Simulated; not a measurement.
# C₃H₅F: geometry at several levels

The task, for C₃H₅F: geometry at several levels.

Computed with an electronic-structure code (the levels named in each step, unless a step's input says otherwise).

**The experiment to reproduce.**

NIST CCCBDB Release 22 (SRD 101), experimental dipoles reports, for the gas of C3H5F: dipole moment 1.76 D.

The results are compared with them further down.

### 1 Starting point

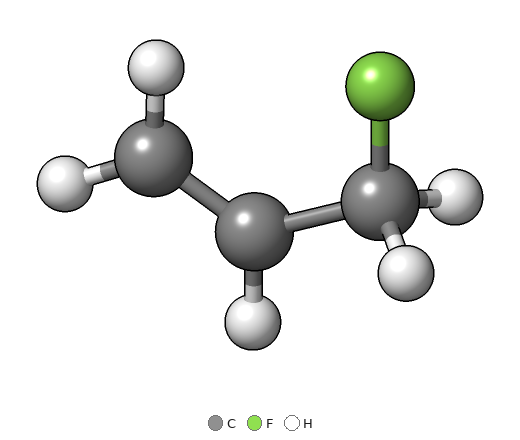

Start, viewed from a chosen angle; carbon grey, fluorine green, hydrogen white.

Structure file:

```xyz
9

C     1.6069    0.1882   -0.1064
C     0.4921    0.5820   -0.6903
C    -0.8819    0.1626   -0.2725
F    -0.8642   -0.6938    0.7985
H     1.5908   -0.4828    0.7358
H     2.5722    0.5195   -0.4463
H     0.4968    1.2554   -1.5365
H    -1.4805    1.0333    0.0278
H    -1.3942   -0.3616   -1.0890
```

### 2 A rough first relaxation, PBE-D4/def2-SVP

This run stands in another session on the same molecule. It ended at:

```xyz
9

C     1.6183    0.1849   -0.1011
C     0.4814    0.5836   -0.6921
C    -0.8876    0.1531   -0.2603
F    -0.8490   -0.7074    0.8209
H     1.5910   -0.5044    0.7571
H     2.6015    0.5296   -0.4551
H     0.5006    1.2726   -1.5562
H    -1.5030    1.0447    0.0120
H    -1.4152   -0.3539   -1.1043
```

### 3 Relaxation, r2SCAN-D4/def2-TZVPP

Input file input.yaml:

```yaml
crystal:
  periodic: [false, false, false]
  atoms:
    - { symbol: C, position_ang: [1.61830228, 0.18488045, -0.10105064] }
    - { symbol: C, position_ang: [0.48142478, 0.58358195, -0.69212099] }
    - { symbol: C, position_ang: [-0.88756481, 0.15306447, -0.26025159] }
    - { symbol: F, position_ang: [-0.84904285, -0.70740615, 0.82089605] }
    - { symbol: H, position_ang: [1.59103988, -0.50440467, 0.7570914] }
    - { symbol: H, position_ang: [2.60151503, 0.52960149, -0.45509421] }
    - { symbol: H, position_ang: [0.50058641, 1.27264029, -1.55617765] }
    - { symbol: H, position_ang: [-1.50297589, 1.0447021, 0.01202437] }
    - { symbol: H, position_ang: [-1.41524483, -0.35389993, -1.10427674] }
basis:
  gaussian: { orbitals: def2-TZVPP }
hamiltonian:
  xc: r2scan
  dispersion: d4
relax:
  f_tol: 0.002
  max_steps: 150
```

Launch:

```bash
> dft run input.yaml --threads 4 --pin off --max-ram 10240MiB --backend cpu --events-out ev --progress --plain --runs-dir out
```

The log of the run (excerpt; [...] marks lines left out):

```text
Warning: RAYON_NUM_THREADS=4 ignored (pool sized by the plan → 4); use --threads N
[...]
Functional definition: r2SCAN
[...]
991 factors; their error is unknown
[...]
mean field -5907.81557812 eV, -217.1082180346 hartree, gradient 3.2e-5 eV, S^2 0.000000; 0 other end points of the search recorded, 0 dependent functions left out
[...]
reference -5907.81558824 eV, -217.1082184064 hartree; 16, 16 occupied and 178, 178 virtual orbitals, 991 factors
relax step   1: F+E_penalty+E_count = -5907.84588440 eV  Δ(F+E_penalty+E_count) = +0.000e0 eV  max|allowed force component| = 6.087e-1 eV/Å  Δτ_max = 0.0000 Å  (30 SCF iters, accepted)
[...]
relax step   6: F+E_penalty+E_count = -5907.88753599 eV  Δ(F+E_penalty+E_count) = -1.983e-5 eV  max|allowed force component| = 1.080e-2 eV/Å  Δτ_max = 0.0008 Å  (36 SCF iters, accepted)
[...]
relax step   7: F+E_penalty+E_count = -5907.88754229 eV  Δ(F+E_penalty+E_count) = -6.298e-6 eV  max|allowed force component| = 1.531e-3 eV/Å  Δτ_max = 0.0006 Å  (36 SCF iters, accepted)
991 factors; their error is unknown
[...]
mean field -5907.85721120 eV, -217.1097480221 hartree, gradient 1.8e-5 eV, S^2 0.000000; 1 other end points of the search recorded, 0 dependent functions left out
[...]
reference -5907.85722123 eV, -217.1097483908 hartree; 16, 16 occupied and 178, 178 virtual orbitals, 991 factors
Total energy: -5907.88755232 eV, -217.1108630378 hartree
Atom 0 at     1.606117     0.184608    -0.103022 Å, force    -0.000087    -0.000940     0.000425 eV/Å
Atom 1 at     0.483609     0.580611    -0.688033 Å, force    -0.001391     0.000414    -0.000804 eV/Å
Atom 2 at    -0.882349     0.163177    -0.272766 Å, force     0.000210    -0.000973     0.001531 eV/Å
Atom 3 at    -0.847649    -0.700858     0.812765 Å, force     0.000152     0.000637    -0.000816 eV/Å
Atom 4 at     1.586272    -0.491334     0.742489 Å, force     0.000564    -0.000057     0.000378 eV/Å
Atom 5 at     2.570644     0.526457    -0.455393 Å, force    -0.000639     0.000602    -0.000504 eV/Å
Atom 6 at     0.508167     1.259876    -1.537463 Å, force     0.001083    -0.000128     0.000346 eV/Å
Atom 7 at    -1.486979     1.032386     0.013650 Å, force    -0.000027     0.000019    -0.000435 eV/Å
Atom 8 at    -1.399792    -0.352163    -1.091188 Å, force     0.000134     0.000425    -0.000122 eV/Å
Dipole moment:    -0.030344     0.218416    -0.276145 e Å
```

Wall time 29 s (4 threads of AMD EPYC (Zen 3), shared host); peak memory 0.39 GiB.

Relaxation path:

| step | E - E(step 1) (eV) | largest force component (eV/Å) |
| --- | --- | --- |
| 1 | 0.0000 | 0.6087 |
| 2 | -0.0376 | 0.2834 |
| 3 | -0.0406 | 0.0963 |
| 4 | -0.0412 | 0.0636 |
| 5 | -0.0416 | 0.0248 |
| 6 | -0.0417 | 0.0108 |
| 7 | -0.0417 | 0.0015 |

Step 1 is the start.

Before: Bond lengths: C1–C2 1.342 Å, C2–C3 1.499 Å, C3–F4 1.382 Å, C1–H5 1.101 Å, C1–H6 1.100 Å, C2–H7 1.105 Å, C3–H8 1.117 Å, C3–H9 1.117 Å. Angles: C1–C2–C3 124.2°, C1–C2–H7 121.0°, C3–C2–H7 114.8°, C2–C1–H5 120.6°, C2–C1–H6 121.5°, H5–C1–H6 118.0°, C2–C3–F4 112.3°, C2–C3–H8 110.1°, C2–C3–H9 110.1°, F4–C3–H8 108.8°, F4–C3–H9 108.8°, H8–C3–H9 106.6°.

After: Bond lengths: C1–C2 1.326 Å, C2–C3 1.487 Å, C3–F4 1.388 Å, C1–H5 1.083 Å, C1–H6 1.082 Å, C2–H7 1.088 Å, C3–H8 1.097 Å, C3–H9 1.097 Å. Angles: C1–C2–C3 124.8°, C1–C2–H7 120.8°, C3–C2–H7 114.5°, C2–C1–H5 121.0°, C2–C1–H6 121.1°, H5–C1–H6 117.9°, C2–C3–F4 111.7°, C2–C3–H8 110.9°, C2–C3–H9 110.9°, F4–C3–H8 107.6°, F4–C3–H9 107.6°, H8–C3–H9 107.9°.

### 4 Relaxation, B3LYP-D4/def2-TZVPP

Changes to input.yaml since step 3:

```diff
@@ -15,3 +15,3 @@
 hamiltonian:
-  xc: r2scan
+  xc: { name: B3LYP }
   dispersion: d4
```

Launch:

```bash
> dft run input.yaml --threads 4 --pin off --max-ram 10240MiB --backend cpu --events-out ev --progress --plain --runs-dir out
```

The log of the run (excerpt; [...] marks lines left out):

```text
Warning: RAYON_NUM_THREADS=4 ignored (pool sized by the plan → 4); use --threads N
[...]
Functional definition: B3LYP
[...]
991 factors; their error is unknown
[...]
mean field -5911.22233178 eV, -217.2334139223 hartree, gradient 1.8e-5 eV, S^2 0.000000; 0 other end points of the search recorded, 0 dependent functions left out
[...]
reference -5911.22256972 eV, -217.2334226667 hartree; 16, 16 occupied and 178, 178 virtual orbitals, 991 factors
relax step   1: F+E_penalty+E_count = -5911.41978662 eV  Δ(F+E_penalty+E_count) = +0.000e0 eV  max|allowed force component| = 7.056e-1 eV/Å  Δτ_max = 0.0000 Å  (28 SCF iters, accepted)
[...]
relax step   6: F+E_penalty+E_count = -5911.46935786 eV  Δ(F+E_penalty+E_count) = -2.146e-5 eV  max|allowed force component| = 9.586e-3 eV/Å  Δτ_max = 0.0010 Å  (32 SCF iters, accepted)
[...]
Total energy: -5911.46959980 eV, -217.2425008546 hartree
Atom 0 at     1.608881     0.185557    -0.103999 Å, force    -0.000149    -0.000974     0.000545 eV/Å
Atom 1 at     0.485537     0.578670    -0.685457 Å, force    -0.001671     0.000533    -0.000995 eV/Å
Atom 2 at    -0.886262     0.163087    -0.272964 Å, force     0.000533    -0.001301     0.001977 eV/Å
Atom 3 at    -0.861378    -0.702928     0.814262 Å, force     0.000246     0.000754    -0.000968 eV/Å
Atom 4 at     1.598038    -0.489094     0.740616 Å, force     0.000649    -0.000108     0.000442 eV/Å
Atom 5 at     2.570846     0.528610    -0.458054 Å, force    -0.000631     0.000620    -0.000585 eV/Å
Atom 6 at     0.510168     1.256712    -1.533355 Å, force     0.001112    -0.000220     0.000482 eV/Å
Atom 7 at    -1.487410     1.032237     0.011536 Å, force    -0.000129     0.000110    -0.000639 eV/Å
Atom 8 at    -1.400379    -0.350091    -1.091545 Å, force     0.000041     0.000587    -0.000259 eV/Å
Dipole moment:    -0.020396     0.227116    -0.286252 e Å
```

It took 28 s on 4 threads of AMD EPYC (Zen 3), shared host; peak memory 0.39 GiB.

The steps of the relaxation:

| step | energy from step 1 (eV) | largest force component (eV/Å) |
| --- | --- | --- |
| 1 | 0.0000 | 0.7056 |
| 2 | -0.0446 | 0.3228 |
| 3 | -0.0484 | 0.1000 |
| 4 | -0.0490 | 0.0831 |
| 5 | -0.0495 | 0.0227 |
| 6 | -0.0496 | 0.0096 |
| 7 | -0.0496 | 0.0020 |

Step 1 is the start.

Before: Bond lengths: C1–C2 1.342 Å, C2–C3 1.499 Å, C3–F4 1.382 Å, C1–H5 1.101 Å, C1–H6 1.100 Å, C2–H7 1.105 Å, C3–H8 1.117 Å, C3–H9 1.117 Å. Angles: C1–C2–C3 124.2°, C1–C2–H7 121.0°, C3–C2–H7 114.8°, C2–C1–H5 120.6°, C2–C1–H6 121.5°, H5–C1–H6 118.0°, C2–C3–F4 112.3°, C2–C3–H8 110.1°, C2–C3–H9 110.1°, F4–C3–H8 108.8°, F4–C3–H9 108.8°, H8–C3–H9 106.6°.

After: Bond lengths: C1–C2 1.325 Å, C2–C3 1.492 Å, C3–F4 1.390 Å, C1–H5 1.081 Å, C1–H6 1.081 Å, C2–H7 1.086 Å, C3–H8 1.094 Å, C3–H9 1.094 Å. Angles: C1–C2–C3 125.2°, C1–C2–H7 120.6°, C3–C2–H7 114.3°, C2–C1–H5 121.3°, C2–C1–H6 121.1°, H5–C1–H6 117.6°, C2–C3–F4 111.9°, C2–C3–H8 110.8°, C2–C3–H9 110.8°, F4–C3–H8 107.5°, F4–C3–H9 107.5°, H8–C3–H9 108.0°.

### 5 The levels compared

```csv
level,C1–C2 (Å),C2–C3 (Å),C3–F4 (Å),rotational constants (MHz),dipole (D),CPU time
r2SCAN-D4/def2-TZVPP,1.3263,1.4875,1.3879,"17361, 6022.8, 4600.6",1.70,1.7 min
B3LYP-D4/def2-TZVPP,1.3246,1.4915,1.3902,"17430, 5963.9, 4570.4",1.76,97 s
```

Constants are for the commonest isotopes at the equilibrium geometry; times are CPU times of the relaxations.

### 6 Results

```
                    quantity    value
C1–C2 at B3LYP-D4/def2-TZVPP  1.325 Å
C2–C3 at B3LYP-D4/def2-TZVPP  1.492 Å
C3–F4 at B3LYP-D4/def2-TZVPP  1.390 Å
```

**Reading.** The C1–C2 distance agrees within 0.002 Å over the levels. Measured dipole moment of C3H5F: 1.76 D (NIST CCCBDB Release 22 (SRD 101), experimental dipoles). This calculation gives 1.76 D (-0.1 %). That is B3LYP-D4/def2-TZVPP.
